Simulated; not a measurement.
**Magnetic state of CrI2 from several starts**

Aim: find out whether CrI2 carries moments, and which collinear order costs least.

Program: an electronic-structure code. Level of theory: PBEsol with U = 3.5 eV on Cr d; plane-wave spin-polarised DFT, collinear, default PAW files, self-consistent single point. Results are calculated unless marked as measured.

### Step 1. Starting point

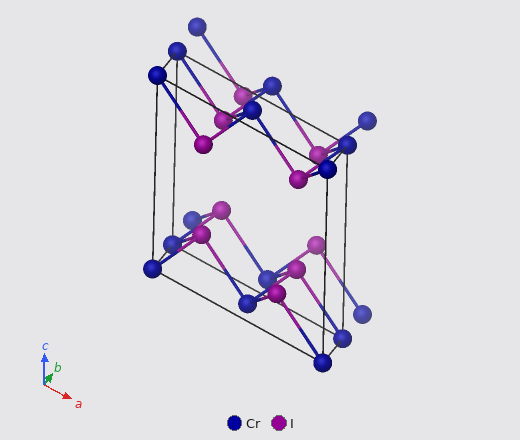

The cell as given, slightly off an axis (chromium blue, iodine purple). 1×2×1 cells are drawn. This picture shows the conventional cell, with its axes. Some periodic images of atoms are drawn too.

As a file:

```cif
data_structure
_symmetry_space_group_name_H-M 'P 1'
_symmetry_Int_Tables_number 1
_cell_length_a 4.4025
_cell_length_b 4.4025
_cell_length_c 8.0964
_cell_angle_alpha 112.544
_cell_angle_beta 112.544
_cell_angle_gamma 53.264
_cell_volume 113.61
loop_
_atom_site_label
_atom_site_type_symbol
_atom_site_fract_x
_atom_site_fract_y
_atom_site_fract_z
_atom_site_occupancy
Cr1 Cr 0.00000 0.00000 0.00000 1
I2 I 0.27636 0.27636 0.77674 1
I3 I 0.72364 0.72364 0.22326 1
```

### Step 2. Run 1 (ferro +)

The first start has every moment pointing the same way.

input.yaml reads:

```yaml
crystal:
  lattice:
    - [3.935452, -1.973483, 0.0]
    - [3.935452, 1.973483, 0.0]
    - [-3.472495, 0.0, 7.313896]
  atoms:
    - { symbol: Cr, position: [0.0, 0.0, 0.0], spin: 3.0 }
    - { symbol: I, position: [0.276363, 0.276363, 0.776738] }
    - { symbol: I, position: [0.723637, 0.723637, 0.223262] }
magnetization:
  spin_polarized: true
kpoints:
  mp_grid: { grid: [10, 10, 4] }
hamiltonian:
  xc: pbesol
  hubbard: { sites: [{ species: Cr, l: d, u_eff: 3.5 }] }
scf:
  occupations: { method: fermi_dirac, width: 0.02 }
checkpoint:
  write: ground.run
  compress: false
  write_wavefunctions: false
  write_every: 100000
output:
  write_density: true
  write_potential: true
  elf: true
  volumetric_format: npy
```

Started as:

```
$ dft run input.yaml --threads 2 --pin off --max-ram 5120MiB --backend cpu --events-out ev --progress --plain --runs-dir out
```

Numbers of over 12 decimals in the logs are rounded to 6 here.

Output:

```text
Cr: projections on atomic orbitals take those of the free atom [Ne] 3s2 3p6 3d5 4s1, of charge +0.00 (hamiltonian.pseudopotentials.projection_atoms); the dataset's partial waves leave at most 7.0e-7 of an orbital's norm unspanned inside its sphere
I: projections on atomic orbitals take those of the free atom [Kr] 4d10 5s2 5p5, of charge +0.00 (hamiltonian.pseudopotentials.projection_atoms); the dataset's partial waves leave at most 9.4e-6 of an orbital's norm unspanned inside its sphere
Engine: dft, aarch64-unknown-linux-gnu
Pseudopotentials: kind: paw
Pseudopotential: Cr, paw, valence charge 14, recommended cutoff 420 eV (normal), Cr.paw
Pseudopotential: I, paw, valence charge 17, recommended cutoff 420 eV (normal), I.paw
Functional definition: PBEsol
  exchange = pbesol_x
  correlation = pbesol_c
Crystal: 3 atoms, lattice volume = 113.607 Å³
Basis set: ecut = 420 eV, 2221 PW (Γ)
Bands: 31, of which v1, the nominal top of the filled ones, is band 24 counted from 1 (23 counted from 0)
Symmetry: 4 space group operations
Space group: C2/m (ITA 12), of the structure as read, at distance tolerance 4.8e-5 Å
Magnetic group: BNS 12.58 (UNI 65), of the structure as read, at distance tolerance 4.8e-5 Å
k-points: 117 of 400
Non-local potential: Cr, projectors of the file, l = 0: 3, l = 1: 2, l = 2: 3, l = 3: 1
Non-local potential: I, projectors of the file, l = 0: 2, l = 1: 2, l = 2: 2, l = 3: 2
PAW form: soft (Blöchl's): semilocal exchange-correlation on the pseudo side does not see the compensation charge
PAW frozen core: Cr, regenerated for the run's functional, and the local potential with it (the file was generated under x = pbe(κ = 0.804, μ = 0.219515), c = pbe(β = 0.066725))
PAW frozen core: I, regenerated for the run's functional, and the local potential with it (the file was generated under x = pbe(κ = 0.804, μ = 0.219515), c = pbe(β = 0.066725))
PAW one-centre angular grid: Cr, 590 points (default); XC on 64 Gauss nodes
PAW one-centre angular grid: I, 590 points (default); XC on 64 Gauss nodes
Initial density: superposition of atomic densities (chi_scale 0.1, normalization cell, long waves kept (reshape's long-wave potential 0.13 eV rms))
Starting moments: Σ|m| = 3 μB on 1 of 3 sites
Initial wavefunctions: pseudopotential atomic-orbital guess
Functional: x = pbesol(κ = 0.804, μ = 0.123457), c = pbesol(β = 0.046)
SCF iter   1: F=—  HF=-18212.789615 eV  |F-HF|=—  |Δ(HF+E_count)|=         —  Δρ=4.36e-2 (↑4.36e-2 ↓2.15e-2)  dr2=4.18e0  dr2_m=8.55e-1  M=4.000 μB ∫|m|=4.572 μB  β_m=1.00  ethr=3.10e-3  ⟨swp⟩=7.9  Hψ=33719  notcnv=0
preconditioner: auto → Resta (q_TF=auto, 2.363 Å⁻¹)  ε∞=4.4  [insulator: Δε(μ)=0.113 eV  Ē_g=8.499 eV  σ=0.020 eV  W_gap=0.81  n_scr=28 (ndim 8)  ℏωp=15.6 eV  f_vac=0.179  D(μ)=0.06/eV (n_scr^D=0)  ε∞_Penn≈4.4]
spin=Collinear: Resta preconditioning applied to the charge; magnetization (m = ρ↑ − ρ↓) channel mixes plain (no charge-response kernel on spin).
SCF iter   2: F=—  HF=-18212.657830 eV  |F-HF|=—  |Δ(HF+E_count)|=   1.32e-1  Δρ=1.38e-2 (↑1.38e-2 ↓7.98e-3)  dr2=6.92e-1  dr2_m=2.86e-2  M=4.000 μB ∫|m|=4.629 μB  β_m=1.00  ethr=3.10e-3  ⟨swp⟩=3.1  Hψ=13100  notcnv=0  defer=311
SCF iter   3: F=—  HF=-18212.919172 eV  |F-HF|=—  |Δ(HF+E_count)|=   2.61e-1  Δρ=7.27e-3 (↑7.27e-3 ↓5.45e-3)  dr2=1.83e-1  dr2_m=2.03e-3  M=4.000 μB ∫|m|=4.646 μB  β_m=1.00  ethr=1.44e-3  ⟨swp⟩=2.3  Hψ=9019  notcnv=0  defer=311
SCF iter   4: F=—  HF=-18213.048453 eV  |F-HF|=—  |Δ(HF+E_count)|=   1.29e-1  Δρ=2.59e-3 (↑2.59e-3 ↓1.75e-3)  dr2=1.16e-2  dr2_m=1.45e-3  M=4.000 μB ∫|m|=4.651 μB  β_m=1.00  ethr=3.81e-4  ⟨swp⟩=3.1  Hψ=12956  notcnv=0  defer=312
SCF iter   5: F=—  HF=-18213.128666 eV  |F-HF|=—  |Δ(HF+E_count)|=   8.02e-2  Δρ=2.07e-3 (↑2.07e-3 ↓6.18e-4)  dr2=9.56e-3  dr2_m=7.05e-4  M=4.000 μB ∫|m|=4.625 μB  β_m=0.30  ethr=2.42e-5  ⟨swp⟩=2.6  Hψ=14981  notcnv=0  defer=335
SCF iter   6: F=—  HF=-18213.176356 eV  |F-HF|=—  |Δ(HF+E_count)|=   4.77e-2  Δρ=7.85e-4 (↑7.85e-4 ↓4.74e-4)  dr2=1.85e-3  dr2_m=1.64e-4  M=4.000 μB ∫|m|=4.619 μB  β_m=0.30  ethr=1.99e-5  ⟨swp⟩=2.2  Hψ=9375  notcnv=0  defer=335
SCF iter   7: F=—  HF=-18213.203106 eV  |F-HF|=—  |Δ(HF+E_count)|=   2.68e-2  Δρ=1.63e-3 (↑1.63e-3 ↓7.62e-4)  dr2=7.56e-3  dr2_m=3.88e-4  M=4.000 μB ∫|m|=4.626 μB  β_m=1.00  ethr=3.86e-6  ⟨swp⟩=3.1  Hψ=15715  notcnv=0  defer=335
SCF iter   8: F=—  HF=-18213.214019 eV  |F-HF|=—  |Δ(HF+E_count)|=   1.09e-2  Δρ=6.55e-4 (↑6.55e-4 ↓3.61e-4)  dr2=2.17e-4  dr2_m=2.53e-4  M=4.000 μB ∫|m|=4.598 μB  β_m=0.30  ethr=3.86e-6  ⟨swp⟩=2.4  Hψ=12830  notcnv=0  defer=344
SCF iter   9: F=—  HF=-18213.221998 eV  |F-HF|=—  |Δ(HF+E_count)|=   7.98e-3  Δρ=8.78e-4 (↑8.78e-4 ↓2.24e-4)  dr2=7.30e-4  dr2_m=3.07e-4  M=4.000 μB ∫|m|=4.587 μB  β_m=0.30  ethr=4.53e-7  ⟨swp⟩=2.1  Hψ=10030  notcnv=0  defer=344
SCF iter  10: F=—  HF=-18213.226319 eV  |F-HF|=—  |Δ(HF+E_count)|=   4.32e-3  Δρ=6.29e-4 (↑6.29e-4 ↓2.32e-4)  dr2=2.80e-4  dr2_m=1.91e-4  M=4.000 μB ∫|m|=4.580 μB  β_m=0.30  ethr=4.53e-7  ⟨swp⟩=2.1  Hψ=12118  notcnv=0  defer=345
[...]
spin-set hold released at iteration 15 (site moments' squared step at or under half its running peak, from the soft ceiling on): the magnetisation degrees of freedom join the quasi-Newton model from the next iteration; the mixer history was flushed
SCF iter  16: F=—  HF=-18213.231794 eV  |F-HF|=—  |Δ(HF+E_count)|=   1.52e-4  Δρ=2.03e-4 (↑2.03e-4 ↓1.79e-4)  dr2=2.08e-6  dr2_m=3.74e-5  M=4.000 μB ∫|m|=4.555 μB  β_m=0.65  ethr=2.12e-7  ⟨swp⟩=1.5  Hψ=7706  notcnv=0  defer=345
SCF iter  17: F=—  HF=-18213.232031 eV  |F-HF|=—  |Δ(HF+E_count)|=   2.37e-4  Δρ=2.27e-4 (↑2.27e-4 ↓9.64e-5)  dr2=3.04e-5  dr2_m=2.69e-5  M=4.000 μB ∫|m|=4.549 μB  β_m=0.82  ethr=4.33e-9  ⟨swp⟩=2.9  Hψ=13526  notcnv=0  defer=345
SCF iter  18: F=—  HF=-18213.232163 eV  |F-HF|=—  |Δ(HF+E_count)|=   1.32e-4  Δρ=1.22e-4 (↑1.22e-4 ↓1.98e-5)  dr2=1.71e-5  dr2_m=4.26e-6  M=4.000 μB ∫|m|=4.539 μB  β_m=0.81  ethr=4.33e-9  ⟨swp⟩=3.3  Hψ=14654  notcnv=0  defer=345
SCF iter  19: F=—  HF=-18213.232161 eV  |F-HF|=—  |Δ(HF+E_count)|=   1.53e-6  Δρ=1.39e-5 (↑6.83e-6 ↓1.39e-5)  dr2=2.18e-7  dr2_m=7.05e-8  M=4.000 μB ∫|m|=4.539 μB  β_m=0.90  ethr=4.33e-9  ⟨swp⟩=2.5  Hψ=12895  notcnv=0  defer=345
iter 20 met the thresholds in force, and the SCF goes on: an eigenvalue changes by 0.17 meV, over its tolerance of 0.07 meV (output.eigenvalues, Limitations)
SCF iter  20: F=-18213.232162 eV  HF=-18213.232162 eV  |F-HF|=6.85e-9  |Δ(HF+E_count)|=   2.88e-7  Δρ=3.23e-6 (↑3.23e-6 ↓1.91e-6)  dr2=1.08e-8  dr2_m=4.42e-9  M=4.000 μB ∫|m|=4.539 μB  β_m=0.87  ethr=2.08e-10  ⟨swp⟩=10.2  Hψ=27439  notcnv=0
iter 21 met the thresholds in force, and the SCF goes on: an eigenvalue changes by 0.16 meV, over its tolerance of 0.07 meV (output.eigenvalues, Limitations)
SCF iter  21: F=-18213.232162 eV  HF=-18213.232162 eV  |F-HF|=1.76e-9  |Δ(HF+E_count)|=   1.35e-9  Δρ=1.36e-6 (↑1.36e-6 ↓3.34e-7)  dr2=4.18e-9  dr2_m=4.13e-10  M=4.000 μB ∫|m|=4.538 μB  β_m=1.00  ethr=2.26e-11  ⟨swp⟩=1.0  Hψ=20491  notcnv=0
Mixer restart at iter 21: flushing history
SCF iter  22: F=-18213.232162 eV  HF=-18213.232162 eV  |F-HF|=5.14e-8  |Δ(HF+E_count)|=   1.12e-8  Δρ=4.07e-6 (↑4.07e-6 ↓1.27e-6)  dr2=5.45e-8  dr2_m=2.36e-9  M=4.000 μB ∫|m|=4.538 μB  ethr=8.71e-12  ⟨swp⟩=1.0  Hψ=21918  notcnv=0
SCF 1 converged in 22 iterations: F = -18213.232162 eV  dr2 = 5.45e-8
  greatest PAW one-centre occupation: 1.000 electrons in one spin orbital (limit 2), on the Cr atom at site 0 (counted from 0), in its partial waves of l = 0
SCF converged after 22 iterations
an eigenvalue changed by more than its tolerance at an iteration that met the thresholds in force, so the SCF went on 2 times, its first undamped step at iteration 21: the last check found none over its tolerance
Magnetization: 4.0000 μB (26.0000 up, 22.0000 down)
Absolute magnetization: 4.5396 μB (∫|ρ↑−ρ↓|, with the PAW one-centre terms)
Spin contamination: 0.1162 ħ² per cell (⟨S²⟩ above its minimum at these occupations)
Per-site moments (μB) at R_I (Å): [(3.772154, 1.132023), (-0.085504, 1.132023), (-0.085504, 1.132023)]
Free energy (F): -18213.232162 eV
Harris-Foulkes:  -18213.232162 eV  (|F-HF|=5.14e-8)
Internal energy: -18213.232162 eV  (E = F + TS)
E sigma→0 (E₀):  -18213.232162 eV
Fermi energy:    5.544120 eV
--- Per-component energies (eV) ---
  E_band       = -1120.254865
  E_kinetic    = 718.584108
  E_local      = -7093.347198  (includes V_loc(G=0)·N_el)
  E_nonlocal   = -89.606470
  E_hartree    = 3430.491458
  E_xc         = -389.097763
  E_vxc        = -429.253634  (∫ρ·V_xc dr)
  E_hubbard    = 0.969793  (on-site DFT+U / exact-exchange correction)
  E_vhub       = -6.356326  (the Hubbard potential's part of the band-sum identity)
  E_paw        = -10646.335158  (= ΣΔE_a)
  E_vpaw       = -1081.247135  (= ΣTr[D̂ρ^β])
  E_aug_tail   = 0.000350  (compensation charges beyond the density's cutoff)
  E_ewald      = -4145.875565
  E_core_change = 0.984284  (= ΣΔE_core)
  E_smearing   = -0.000000  (= −TS)
  E_closure    = -0.000000  (closes the sum)
  Σ components = -18213.232162   (vs F -18213.232162, Δ=0.00e0)
--- Band table (eV; the first three rows and the last of 234) ---
  k-point 0 ↑: bands = [... 20 lower, 2.7912, 3.1269, 4.0462, 4.1681, 4.2596, 4.9825, 6.7137, 8.3836, ... 3 higher]
  k-point 1 ↑: bands = [... 20 lower, 2.7943, 3.1312, 3.6813, 4.1533, 4.2054, 5.0300, 6.7267, 8.8875, ... 3 higher]
  k-point 2 ↑: bands = [... 20 lower, 2.7975, 3.2100, 3.2284, 4.1385, 4.1681, 5.0664, 6.7395, 9.0409, ... 3 higher]
  k-point 116 ↓: bands = [... 20 lower, 3.4880, 3.6530, 8.3395, 9.0507, 9.8003, 9.8874, 10.1287, 10.8257, ... 3 higher]
Occupation matrices written to <dir>
```

The job ended after 46 s (2 threads of Arm Neoverse V2, shared host; peak memory 0.91 GiB).

Site moment by atom:

| atom | site moment (μB) |
| --- | --- |
| Cr1 | 3.77 |
| I2 | -0.09 |
| I3 | -0.09 |

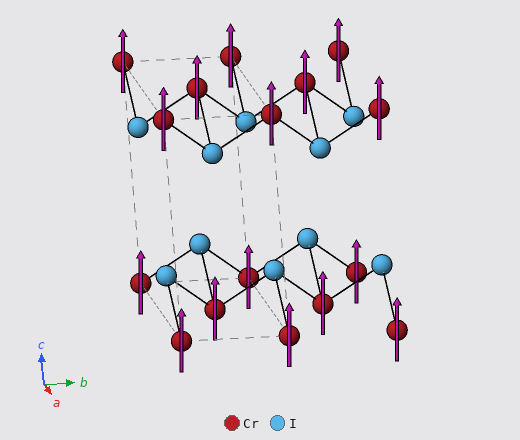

Site moment as arrows, the longest 3.77 μB. Up and down stand for the sign. Arrows give size and sign along the axis of quantisation, drawn up and down the page. 1×2×1 conventional cells are drawn. Some periodic images of atoms are drawn too.

The run ends ferromagnetic, with moments up to 3.77 μB.

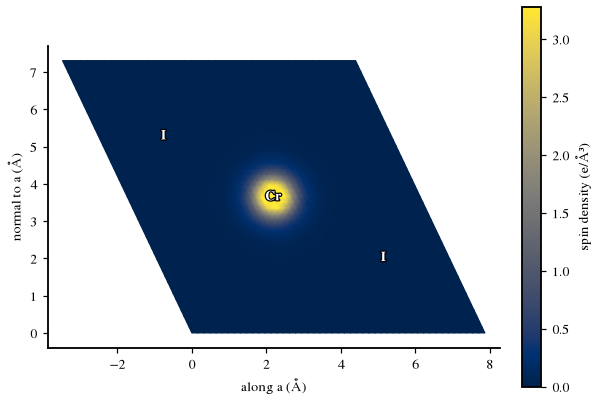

Spin density in the ac plane of the conventional cell at fractional y = 0.000, with atoms of Cr and I within 0.2 Å of it. The map starts off the cell's origin, so that atoms lie inside it.

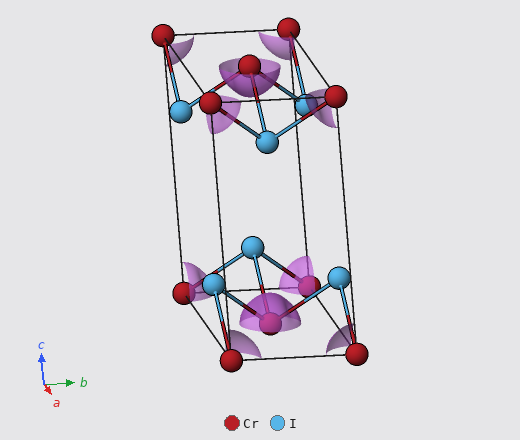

Surface of spin density = 0.23 e/Å³, which holds about 70 % of the integral of its size.

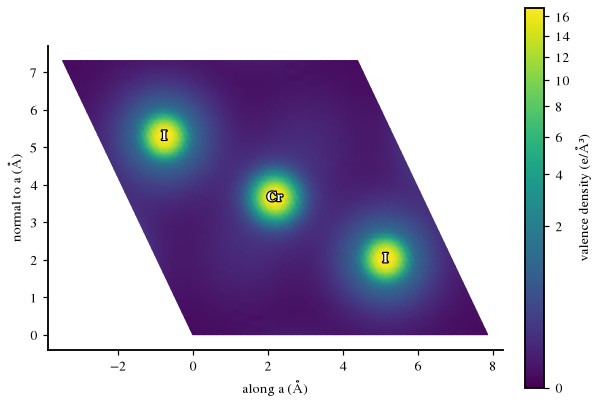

Valence density in the ac plane of the conventional cell at fractional y = 0.000, with atoms of Cr and I within 0.2 Å of it. It is the smooth field of the valence electrons, not physical close to the nuclei. The map starts off the cell's origin, so that atoms lie inside it. The colour scale is stretched toward low values.

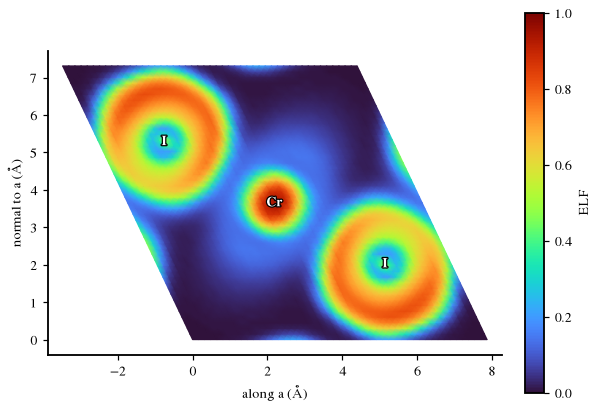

ELF in the ac plane of the conventional cell at fractional y = 0.000, with atoms of Cr and I within 0.2 Å of it. It is the smooth field of the valence electrons, not physical close to the nuclei. The map starts off the cell's origin, so that atoms lie inside it.

### Step 3. Order 2, typed as antiferro q=(1/2,1/2,0) +−

Wavevectors q are in fractions of the reciprocal vectors of the first cell as typed.

Opposed moments come next; the k mesh has the same density, so that energies compare.

To compare like with like, the orbital state of the lowest run so far is carried over.

This order needs a doubled cell of 6 atoms.

input.yaml reads:

```yaml
crystal:
  lattice:
    - [7.870904, -3.946966, 0.0]
    - [7.870904, 0.0, 0.0]
    - [-3.472495, 0.0, 7.313896]
  atoms:
    - { symbol: Cr, position: [0.0, 0.0, 0.0], spin: 3.0 }
    - { symbol: Cr, position: [0.5, 0.0, 0.0], spin: -3.0 }
    - { symbol: I, position: [0.0, 0.276363, 0.776738] }
    - { symbol: I, position: [0.5, 0.276363, 0.776738] }
    - { symbol: I, position: [0.0, 0.723637, 0.223262] }
    - { symbol: I, position: [0.5, 0.723637, 0.223262] }
magnetization:
  spin_polarized: true
kpoints:
  mp_grid: { grid: [5, 10, 4] }
hamiltonian:
  xc: pbesol
  hubbard:
    occupation_matrices:
      a0_more:
        matrix:
          - [0.9946, 0.0012, 0.0, -0.0001, 0.0]
          - [0.0012, 0.9905, 0.0, -0.0035, 0.0]
          - [0.0, 0.0, 0.5962, 0.0, 0.2377]
          - [-0.0001, -0.0035, 0.0, 0.9917, 0.0]
          - [0.0, 0.0, 0.2377, 0.0, 0.8541]
      a0_less:
        matrix:
          - [0.0295, -0.0056, 0.0, 0.0022, 0.0]
          - [-0.0056, 0.0432, 0.0, 0.0122, 0.0]
          - [0.0, 0.0, 0.1322, 0.0, -0.0638]
          - [0.0022, 0.0122, 0.0, 0.0433, 0.0]
          - [0.0, 0.0, -0.0638, 0.0, 0.0654]
    sites:
      - { site: 0, l: d, u_eff: 3.5, starting_ns: [{ spin: up, occupation_matrix: a0_more }, { spin: down, occupation_matrix: a0_less }] }
      - { site: 1, l: d, u_eff: 3.5, starting_ns: [{ spin: up, occupation_matrix: a0_less }, { spin: down, occupation_matrix: a0_more }] }
scf:
  occupations: { method: fermi_dirac, width: 0.02 }
  lower_state_search: "off"
checkpoint:
  write: ground.run
  compress: false
  write_wavefunctions: false
  write_every: 100000
```

Output:

```text
[...]
Crystal: 6 atoms, lattice volume = 227.215 Å³
Basis set: ecut = 420 eV, 4443 PW (Γ)
Bands: 62, of which v1, the nominal top of the filled ones, is band 48 counted from 1 (47 counted from 0)
Symmetry: 4 space group operations
[...]
k-points: 66 of 200
[...]
Starting moments: Σ|m| = 6 μB on 2 of 6 sites
Starting magnetic order: antiferromagnet; a translation exchanges its spin sublattices: spin-degenerate at every k-point
[...]
SCF iter   1: F=—  HF=-36426.359455 eV  |F-HF|=—  |Δ(HF+E_count)|=         —  Δρ=3.07e-2 (↑3.07e-2 ↓3.07e-2)  dr2=5.61e0  dr2_m=1.42e0  M=0.000 μB ∫|m|=8.786 μB  β_m=1.00  ethr=3.10e-3  ⟨swp⟩=6.4  Hψ=16194  notcnv=0  defer=165
[...]
SCF iter   5: F=—  HF=-36426.382550 eV  |F-HF|=—  |Δ(HF+E_count)|=   7.17e-2  Δρ=5.04e-4 (↑5.04e-4 ↓5.04e-4)  dr2=2.13e-3  dr2_m=2.85e-5  M=0.000 μB ∫|m|=9.064 μB  β_m=0.30  ethr=2.11e-5  ⟨swp⟩=2.7  Hψ=7432  notcnv=0  defer=395
[...]
spin-set hold released at iteration 5 (site moments contracting): the magnetisation degrees of freedom join the quasi-Newton model from the next iteration; the mixer history was flushed
SCF iter   6: F=—  HF=-36426.425041 eV  |F-HF|=—  |Δ(HF+E_count)|=   4.25e-2  Δρ=4.16e-4 (↑4.16e-4 ↓4.16e-4)  dr2=1.43e-3  dr2_m=7.27e-5  M=0.000 μB ∫|m|=9.067 μB  β_m=0.65  ethr=2.22e-6  ⟨swp⟩=2.1  Hψ=7409  notcnv=0  defer=390
[...]
SCF iter  14: F=-36426.467899 eV  HF=-36426.467899 eV  |F-HF|=1.91e-8  |Δ(HF+E_count)|=   8.23e-9  Δρ=1.44e-6 (↑1.44e-6 ↓1.44e-6)  dr2=2.04e-8  dr2_m=1.26e-9  M=0.000 μB ∫|m|=9.061 μB  ethr=2.16e-12  ⟨swp⟩=1.0  Hψ=11998  notcnv=0
SCF 1 converged in 14 iterations: F = -36426.467899 eV  dr2 = 2.04e-8
[...]
SCF converged after 14 iterations
[...]
Magnetization: 0.0000 μB (48.0000 up, 48.0000 down)
Absolute magnetization: 9.0641 μB (∫|ρ↑−ρ↓|, with the PAW one-centre terms)
[...]
Per-site moments (μB) at R_I (Å): [(3.764603, 1.132023), (-3.764603, 1.132023), (0.097293, 1.132023), (-0.097293, 1.132023), (0.097293, 1.132023), (-0.097293, 1.132023)]
Free energy (F): -36426.467899 eV
[...]
Internal energy: -36426.467899 eV  (E = F + TS)
E sigma→0 (E₀):  -36426.467899 eV
Fermi energy:    5.350538 eV
[...]
--- Specified on-site occupations, and those of the state reported ---
  electrons in the specified blocks: 9.4814 specified, 9.4848 found
  site 1 (l=d) ↑: largest change of an orbital's occupation 0.0030; electrons 0.3136 specified, 0.3175 found; spectral distance 0.0023
  site 0 (l=d) ↓: largest change of an orbital's occupation 0.0030; electrons 0.3136 specified, 0.3175 found; spectral distance 0.0023
[...]
Occupation matrices written to <dir>
```

Elapsed: 44 s, on 2 threads; peak memory 1.6 GiB.

Site moment by atom:

| atom | site moment (μB) |
| --- | --- |
| Cr1 | 3.76 |
| Cr2 | -3.76 |
| I3 | 0.10 |
| I4 | -0.10 |
| I5 | 0.10 |
| I6 | -0.10 |

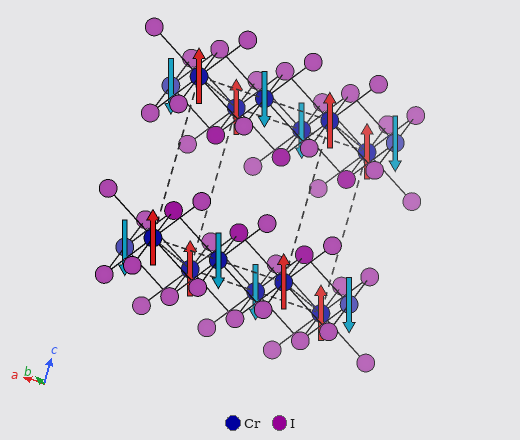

Site moment as arrows, the longest 3.76 μB. Up and down stand for the sign. Arrows give size and sign along the axis of quantisation, drawn up and down the page. The two directions have two colours. Some periodic images of atoms are drawn too.

The run ends antiferromagnetic, with moments up to 3.76 μB, 0.596 meV an atom below the first run in free energy.

(Part 1 of 2 ends here.)

[Logs and program files are shortened in this print: banners, set-up blocks, solver, clock and traceback lines can be left out without a mark of their own.]

[Logs are printed without paths, hosts, clocks, repeated set-up lines and the standing remarks that a program may print on its own settings, such as how far it seeks lower states.]

[Hosts, paths, dates, database ids (printed as entryN), source tags and the programs' standing remarks are cut or masked in the printed files.]

[Where a cell is said to come from a database of computed structures, the database is the Materials Project.]
